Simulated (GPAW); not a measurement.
# SrAlSiH (P3m1): G0W0 on several meshes in GPAW

Wanted: mesh dependence and cost of G0W0 for SrAlSiH (P3m1).

Main program and level: GPAW 26.7.0; LDA and many-body steps on it, plane waves.

### 1. Starting point

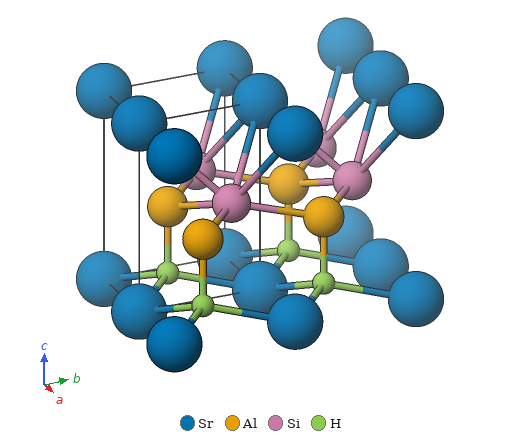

Start, viewed slightly off an axis; strontium blue, aluminium orange, silicon pink, hydrogen green. 2×2×1 cells are drawn. Bonds to atoms that aren't drawn are left out. Some periodic images of atoms are drawn too.

As a file:

```cif
data_structure
_symmetry_space_group_name_H-M 'P3m1'
_symmetry_Int_Tables_number 156
_cell_length_a 4.2294
_cell_length_b 4.2294
_cell_length_c 4.9648
_cell_angle_alpha 90.000
_cell_angle_beta 90.000
_cell_angle_gamma 120.000
_cell_volume 76.91
loop_
_atom_site_label
_atom_site_type_symbol
_atom_site_symmetry_multiplicity
_atom_site_Wyckoff_symbol
_atom_site_fract_x
_atom_site_fract_y
_atom_site_fract_z
_atom_site_occupancy
Sr1 Sr 1 a 0.00000 0.00000 0.00018 1
Al1 Al 1 c 0.66667 0.33333 0.46043 1
Si1 Si 1 b 0.33333 0.66667 0.55473 1
H1 H 1 c 0.66667 0.33333 0.10765 1
```

The cell and positions are those that the Materials Project relaxed with its own functionals (PBE, PBE+U or r2SCAN), kept fixed.

### 2. Empty states on the mesh, 3×3×2 mesh, 268 bands

This step: GPAW 26.7.0; DFT, LDA, plane waves, PAW.

The sums over transitions need many empty states on a uniform mesh; this step solves for them.

run.py

```python
import json
import numpy as np
from gpaw.mpi import world
from gpaw import GPAW

calc = GPAW('gs.gpw').fixed_density(kpts={'size': (3, 3, 2), 'gamma': True},
    parallel={'domain': 1, 'band': 1},
    txt='nscf.txt')
calc.diagonalize_full_hamiltonian(nbands=268)
calc.write('full.gpw', mode='all')
res = {}
kpts = calc.get_ibz_k_points()
res['kpts'] = kpts
res['eigenvalues'] = [calc.get_eigenvalues(kpt=k) for k in range(len(kpts))]
res['n_electrons'] = calc.get_number_of_electrons()

if world.rank == 0:
    with open('result.json', 'w') as f:
        json.dump(res, f, default=lambda x: x.tolist())
```

On the command line:

```console
$ mpirun -n 4 gpaw python run.py
```

Numbers of over 12 decimals in the logs are rounded to 6 here.

The log of the run:

```text
Diagonalizing LCAO Hamiltonian
Converting LCAO to pw mode
convergence criteria:
- Maximum integral of absolute [eigenst]ate change: 4e-08 eV^2 / valence electron
maximum number of iterations: 100

SCF iterations
|iter     |     time |      energy | eigst |  dens |
|iter:   1|  |             | +1.08 |       |
|iter:   2|  |             | +0.26 |       |
|iter:   3|  |             | -0.12 |       |
[...]
|iter:  25|  |             | -6.90 |       |
|iter:  26|  |             | -7.36 |       |
|iter:  27|  |             | -8.20c|       |
SCF steps: 27
  __  _  _
 | _ |_)|_||  |
 |__||  | ||/\| - 26.7.0

Input parameters:
  mode=PW(ecut=600.0),
  convergence={'density': 1e-06, 'bands': -3},
  gpts=array([24, 24, 30]),
  kpts=MonkhorstPack(size=(3, 3, 2), gamma=True),
  maxiter=100,
  nbands=17,
  occupations=Occupations(name='fermi-dirac', width=0.001, fixmagmom=False),
  parallel={'domain': 1, 'band': 1},
  xc=XC(name='LDA')
Matrix size: 2557x2557
# Writing to full.gpw (mode='all')
  [... matrices ...]

timing:  # [seconds]
  Total: 25.968  # ━━━━━━━━━━━━━━━━━━━━━━━━━━━━━━━━━━━━━━━━━━━━━━━━━━━━━━━━━━
```

The job ended after 30 s (4 MPI ranks of Arm Neoverse V2, shared host; peak memory 2.4 GiB).

This step gave:

| Quantity | Value |
| --- | --- |
| gap | 0.9054 eV |
| k of the valence top | 0, 0, 0.5 |
| k of the conduction bottom | 0.3333, 0, 0 |
| least direct gap | 1.727 eV |
| k points computed | 6 |
| lowest point of the top converged band, above the valence top | 117.5008 eV |

On this mesh the gap is 0.905 eV.

### 3. 3×3×2

G0W0 replaces the xc potential by the self-energy, built once from these orbitals. Only a window of levels is corrected, while the sums run over the empty bands that the input names.

This step: G0W0 on LDA, plane waves, PAW.

run.py

```python
import json
import numpy as np
from gpaw.mpi import world
from gpaw.response.g0w0 import G0W0

gw = G0W0('full.gpw',
    filename='gw',
    kpts=[0, 1, 2, 4],
    bands=(7, 11),
    ecut=39,
    nbands=42,
    integrate_gamma='WS',
    ppa=True)
gw.calculate()
res = {mode: {k: v for k, v in r.items() if k != 'sigma_eskwn'}
       for mode, r in gw.all_results.items()}

if world.rank == 0:
    with open('result.json', 'w') as f:
        json.dump(res, f, default=lambda x: x.tolist())
```

On the command line:

```console
$ mpirun -n 4 gpaw python run.py
```

The log of the run:

```text
Using integrator: PointIntegrator
FrequencyGridDescriptor(from 0.000+0.000j to 0.000+27.211j eV, 2 points)
Nonperiodic BCs:  [False False False]
Using integrator: PointIntegrator
FrequencyGridDescriptor(from 0.000+0.000j to 0.000+27.211j eV, 2 points)
Nonperiodic BCs:  [False False False]
  ___  _ _ _
 |   || | | |
 | | || | | |
 |__ ||_____|
 |___|

BZ k-points: Symmetries present (total): 6

  [... matrices ...]
18 k-points: 3 x 3 x 2 Monkhorst-Pack grid + [0.000000,0.000000,1/4]
6 k-points in the irreducible part of the Brillouin zone
       k-points in crystal coordinates                weights
   0:     0.00000000    0.00000000    0.00000000          1/18
   1:     0.00000000    0.00000000    0.50000000          1/18
   2:     0.33333333    0.00000000    0.00000000          6/18
   3:     0.33333333    0.00000000    0.50000000          6/18
   4:     0.33333333    0.33333333    0.00000000          2/18
   5:     0.33333333    0.33333333    0.50000000          2/18

Distributing spins, k-points and bands (1 x 4 x 4) over 4 processes
Number of blocks: 1

Quasi particle states:
k-points (IBZ indices): [0, 1, 2, 4]
Band range: (7, 11)
  [... matrices ...]
Computational parameters:
Plane wave cut-off: 39 eV
Number of bands: 42
Coulomb cutoff: None
Broadening: 0.1 eV

fxc modes: GW
Kernel: RPA
Using Godby-Needs plasmon-pole approximation:
  Fitting energy: i*E0, E0 = 1.000 Hartree
Summing all q:

Calculating screened Coulomb potential
No Coulomb truncation
FrequencyGridDescriptor(from 0.000+0.000j to 0.000+27.211j eV, 2 points)
Removing empty qpoint cache files...

Calculating chi0 body with:
    Ground state adapter containing:
    Number of spins: 1
    Number of kpoints: 18
    Number of irreducible kpoints: 6
    Number of completely occupied states: 9
    Number of partially occupied states: 9
    Occupied states memory: 2.373046875 M / cpu

    Linear response parametrization:
    q_c: [0.0, 0.0, 0.0]
    Number of frequency points: 2
    Planewave cutoff: 39.0
    Number of bands: 42
    Number of planewaves: 41
    Broadening (eta): 1e-06
    comm.size: 4
    kncomm.size: 4
    blockcomm.size: 1

    Memory estimate of potentially large arrays:
        chi0_wGG: 0.051300 M / cpu
Integrating chi0 body.

Symmetries of q_c:
    Direct symmetries (Uq -> q): 6
    Indirect symmetries (TUq -> q): 6
In total 12 allowed symmetries.

  [... matrices ...]
6 groups of equivalent kpoints. 66.666667% reduction.

Integral kind: response function
Integrating chi0 head and wings.

Symmetries of q_c:
    Direct symmetries (Uq -> q): 6
    Indirect symmetries (TUq -> q): 6
In total 12 allowed symmetries.

  [... matrices ...]
6 groups of equivalent kpoints. 66.666667% reduction.

Integral kind: response function wings

Calculating chi0 body with:
    Ground state adapter containing:
    Number of spins: 1
    Number of kpoints: 18
    Number of irreducible kpoints: 6
    Number of completely occupied states: 9
    Number of partially occupied states: 9
    Occupied states memory: 2.373046875 M / cpu

[... the further q-points ...]

Results:
f:      Occupation numbers
eps:     KS-eigenvalues [eV]
vxc:     KS vxc [eV]
exx:     Exact exchange [eV]
sigma:   Self-energies [eV]
dsigma:  Self-energy derivatives
Z:       Renormalization factors
qp:      QP-energies [eV]

k-point 0 (0): (0.000, 0.000, 0.000)                GW
band       f     eps     vxc     exx   sigma  dsigma       Z      qp
                                                                   GW
   7   1.000   4.435 -11.981 -13.369   1.708  -0.294   0.773   4.683
   8   1.000   4.435 -11.981 -13.369   1.708  -0.294   0.773   4.683
   9   0.000   6.546 -11.326  -6.942  -3.427  -0.280   0.782   7.294
  10   0.000   8.007 -10.823  -6.122  -3.676  -0.285   0.778   8.805

k-point 1 (1): (0.000, 0.000, 0.500)                GW
band       f     eps     vxc     exx   sigma  dsigma       Z      qp
                                                                   GW
   7   1.000   4.814 -12.299 -13.702   1.729  -0.294   0.773   5.066
   8   1.000   5.094 -11.377 -12.549   1.427  -0.283   0.780   5.292
[...]
k-point 2 (2): (0.333, 0.000, 0.000)                GW
band       f     eps     vxc     exx   sigma  dsigma       Z      qp
                                                                   GW
[...]
k-point 3 (4): (0.333, 0.333, 0.000)                GW
band       f     eps     vxc     exx   sigma  dsigma       Z      qp
                                                                   GW
[...]
8   1.000   4.367 -11.046 -12.015   1.301  -0.294   0.773   4.624
   9   0.000   6.094 -10.410  -6.477  -3.098  -0.264   0.791   6.754
  10   0.000   7.721 -10.325  -5.583  -3.774  -0.264   0.791   8.487
```

Run time: 6.3 s. Hardware: 4 MPI ranks; peak memory 1.3 GiB.

Numbers from this step:

| Item | Value |
| --- | --- |
| G0W0 gap on the mesh | 1.387 eV |
| least direct G0W0 gap on the computed points | 2.131 eV |
| Z at the valence top | 0.7796 |
| Z at the conduction bottom | 0.7860 |
| starting gap on the mesh | 0.9054 eV |
| k of the valence top | 0, 0, 0.5 |
| k of the conduction bottom | 0.3333, 0, 0 |

The gap on the mesh goes from 0.91 eV to 1.39 eV, a correction of +0.48 eV.

### 4. Empty states on the mesh, 3×3×4 mesh, 52 bands

This step: DFT, LDA, plane waves, PAW.

run.py

```python
import json
import numpy as np
from gpaw.mpi import world
from gpaw import GPAW

calc = GPAW('gs.gpw').fixed_density(kpts={'size': (3, 3, 4), 'gamma': True},
    nbands=60,
    convergence={'bands': 52},
    txt='nscf.txt')
calc.write('full.gpw', mode='all')
res = {}
kpts = calc.get_ibz_k_points()
res['kpts'] = kpts
res['eigenvalues'] = [calc.get_eigenvalues(kpt=k) for k in range(len(kpts))]
res['n_electrons'] = calc.get_number_of_electrons()

if world.rank == 0:
    with open('result.json', 'w') as f:
        json.dump(res, f, default=lambda x: x.tolist())
```

On the command line:

```console
$ mpirun -n 4 gpaw python run.py
```

The log of the run:

```text
Diagonalizing LCAO Hamiltonian
Converting LCAO to pw mode
convergence criteria:
- Maximum integral of absolute [eigenst]ate change: 4e-08 eV^2 / valence electron
maximum number of iterations: 100

SCF iterations
|iter     |     time |      energy | eigst |  dens |
|iter:   1|  |             | +3.96 |       |
|iter:   2|  |             | +2.58 |       |
|iter:   3|  |             | +1.43 |       |
[...]
|iter:  10|  |             | -6.08 |       |
|iter:  11|  |             | -6.81 |       |
|iter:  12|  |             | -7.51c|       |
SCF steps: 12
  __  _  _
 | _ |_)|_||  |
 |__||  | ||/\| - 26.7.0

Input parameters:
  mode=PW(ecut=600.0),
  convergence={'bands': 52},
  gpts=array([24, 24, 30]),
  kpts=MonkhorstPack(size=(3, 3, 4), gamma=True),
  maxiter=100,
  nbands=60,
  occupations=Occupations(name='fermi-dirac', width=0.001, fixmagmom=False),
  parallel={},
  xc=XC(name='LDA')
# Writing to full.gpw (mode='all')
  [... matrices ...]

timing:  # [seconds]
  Total: 0.041  # ━━━━━━━━━━━━━━━━━━━━━━━━━━━━━━━━━━━━━━━━━━━━━━━━━━━━━━━━━━━
```

It took 8.8 s on 4 MPI ranks; peak memory 0.71 GiB; 35 s of CPU time.

Numbers from this step:

| Property | Result |
| --- | --- |
| gap | 0.8137 eV |
| k of the valence top | 0, 0, 0.5 |
| k of the conduction bottom | 0.3333, 0, -0.25 |
| least direct gap | 1.574 eV |
| k points computed | 10 |
| lowest point of the top converged band, above the valence top | 30.56 eV |

On this mesh the gap is 0.814 eV.

### 5. 3×3×4

This step: G0W0 on LDA, plane waves, PAW.

run.py

```python
import json
import numpy as np
from gpaw.mpi import world
from gpaw.response.g0w0 import G0W0

gw = G0W0('full.gpw',
    filename='gw',
    kpts=[0, 2, 3],
    bands=(7, 11),
    ecut=39,
    nbands=42,
    integrate_gamma='WS',
    ppa=True)
gw.calculate()
res = {mode: {k: v for k, v in r.items() if k != 'sigma_eskwn'}
       for mode, r in gw.all_results.items()}

if world.rank == 0:
    with open('result.json', 'w') as f:
        json.dump(res, f, default=lambda x: x.tolist())
```

On the command line:

```console
$ mpirun -n 4 gpaw python run.py
```

The log of the run:

```text
Using integrator: PointIntegrator
FrequencyGridDescriptor(from 0.000+0.000j to 0.000+27.211j eV, 2 points)
Nonperiodic BCs:  [False False False]
Using integrator: PointIntegrator
FrequencyGridDescriptor(from 0.000+0.000j to 0.000+27.211j eV, 2 points)
Nonperiodic BCs:  [False False False]
  ___  _ _ _
 |   || | | |
 | | || | | |
 |__ ||_____|
 |___|

BZ k-points: Symmetries present (total): 6

  [... matrices ...]
36 k-points: 3 x 3 x 4 Monkhorst-Pack grid + [0.000000,0.000000,1/8]
10 k-points in the irreducible part of the Brillouin zone
       k-points in crystal coordinates                weights
   0:     0.00000000    0.00000000    0.00000000          1/36
   1:     0.00000000    0.00000000    0.25000000          2/36
   2:     0.00000000    0.00000000    0.50000000          1/36
[...]
8:     0.33333333    0.33333333    0.25000000          4/36
   9:     0.33333333    0.33333333    0.50000000          2/36

Distributing spins, k-points and bands (1 x 3 x 4) over 4 processes
Number of blocks: 1

Quasi particle states:
k-points (IBZ indices): [0, 2, 3]
Band range: (7, 11)
  [... matrices ...]
Computational parameters:
Plane wave cut-off: 39 eV
Number of bands: 42
Coulomb cutoff: None
Broadening: 0.1 eV

fxc modes: GW
Kernel: RPA
Using Godby-Needs plasmon-pole approximation:
  Fitting energy: i*E0, E0 = 1.000 Hartree
Summing all q:

Calculating screened Coulomb potential
No Coulomb truncation
FrequencyGridDescriptor(from 0.000+0.000j to 0.000+27.211j eV, 2 points)
Removing empty qpoint cache files...

Calculating chi0 body with:
    Ground state adapter containing:
    Number of spins: 1
    Number of kpoints: 36
    Number of irreducible kpoints: 10
    Number of completely occupied states: 9
    Number of partially occupied states: 9
[...]
Memory estimate of potentially large arrays:
        chi0_wGG: 0.051300 M / cpu
Integrating chi0 body.

Symmetries of q_c:
    Direct symmetries (Uq -> q): 6
    Indirect symmetries (TUq -> q): 6
In total 12 allowed symmetries.

  [... matrices ...]
10 groups of equivalent kpoints. 72.222222% reduction.

Integral kind: response function
Integrating chi0 head and wings.

Symmetries of q_c:
    Direct symmetries (Uq -> q): 6
    Indirect symmetries (TUq -> q): 6
In total 12 allowed symmetries.

  [... matrices ...]
10 groups of equivalent kpoints. 72.222222% reduction.

Integral kind: response function wings

Calculating chi0 body with:
    Ground state adapter containing:
    Number of spins: 1
    Number of kpoints: 36
    Number of irreducible kpoints: 10
    Number of completely occupied states: 9
    Number of partially occupied states: 9
    Occupied states memory: 2.373046875 M / cpu

[... the further q-points ...]

Results:
f:      Occupation numbers
eps:     KS-eigenvalues [eV]
vxc:     KS vxc [eV]
exx:     Exact exchange [eV]
sigma:   Self-energies [eV]
dsigma:  Self-energy derivatives
Z:       Renormalization factors
qp:      QP-energies [eV]

k-point 0 (0): (0.000, 0.000, 0.000)                GW
band       f     eps     vxc     exx   sigma  dsigma       Z      qp
                                                                   GW
   7   1.000   4.435 -11.981 -13.380   1.717  -0.295   0.772   4.681
   8   1.000   4.435 -11.981 -13.380   1.717  -0.295   0.772   4.681
   9   0.000   6.546 -11.326  -6.987  -3.381  -0.279   0.782   7.295
[...]
k-point 1 (2): (0.000, 0.000, 0.500)                GW
band       f     eps     vxc     exx   sigma  dsigma       Z      qp
                                                                   GW
[...]
k-point 2 (3): (0.333, 0.000, -0.250)                GW
band       f     eps     vxc     exx   sigma  dsigma       Z      qp
                                                                   GW
[...]
9   0.000   5.907 -10.371  -6.287  -3.208  -0.269   0.788   6.597
  10   0.000   7.301 -10.911  -6.378  -3.519  -0.266   0.790   8.102
```

Elapsed: 11 s, on 4 MPI ranks; peak memory 1.3 GiB.

Numbers from this step:

```
G0W0 gap on the points computed              : 1.321 eV
least direct G0W0 gap on the computed points : 2.099 eV
Z at the valence top                         : 0.7803
Z at the conduction bottom                   : 0.7880
starting gap on the mesh                     : 0.8137 eV
k of the valence top                         : 0, 0, 0.5
k of the conduction bottom                   : 0.3333, 0, -0.25
```

Against G0W0 in GPAW (3×3×2 mesh, 42 bands, screening to 39 eV, Godby-Needs plasmon pole), the gap moves by −0.066 eV.

### 6. Side by side

Times are wall times on 4 MPI ranks of Arm Neoverse V2, shared host, good to a factor of about two.

| run | mesh | bands | screening cutoff (eV) | DFT gap (eV) | gap on the mesh (eV) | direct (eV) | time |
| --- | --- | --- | --- | --- | --- | --- | --- |
| 3×3×2 | 3×3×2 | 42 | 39 | 0.905 | 1.387 | 2.131 | 6.3 s |
| 3×3×4 | 3×3×4 | 42 | 39 | 0.814 | 1.321 | 2.099 | 11 s |

### 7. Results

```
3×3×2        : 1.387 eV
3×3×4        : 1.321 eV
known limits : not at the basis limit; no spin-orbit coupling; coarse k mesh
```

3×3×4: −0.066 eV against 3×3×2, −0.092 eV of it in the start. Bands and cutoff are finite, so the gap is not at the basis limit. The miss can reach some tenths of an eV and take either sign; the mesh is an error of its own. These stock PAW sets were not made for GW. A denser mesh or path gives a starting gap of 0.54 eV: the GW mesh misses a band edge, so its gaps are not the fundamental one. The 3×3×2 mesh is coarse for this cell, which bears on the long-range parts of exchange and screening. Mesh or cutoff lie under what a gap needs, so these runs test behaviour and cost; their gaps are not to be quoted. The many-body steps are scalar-relativistic: spin-orbit coupling is not in them.

[Paths, hosts, dates, memory and timing lines, banners, echoed tables and standing remarks are left out of the program output.]

[Logs are printed without paths, hosts, clocks, repeated set-up lines and the standing remarks that a program may print on its own settings, such as how far it seeks lower states.]

[Runs of the session that timed out or met a known fault of the program may be left out.]

[Hosts, paths, dates, database ids (printed as entryN), source tags and the programs' standing remarks are cut or masked in the printed files.]
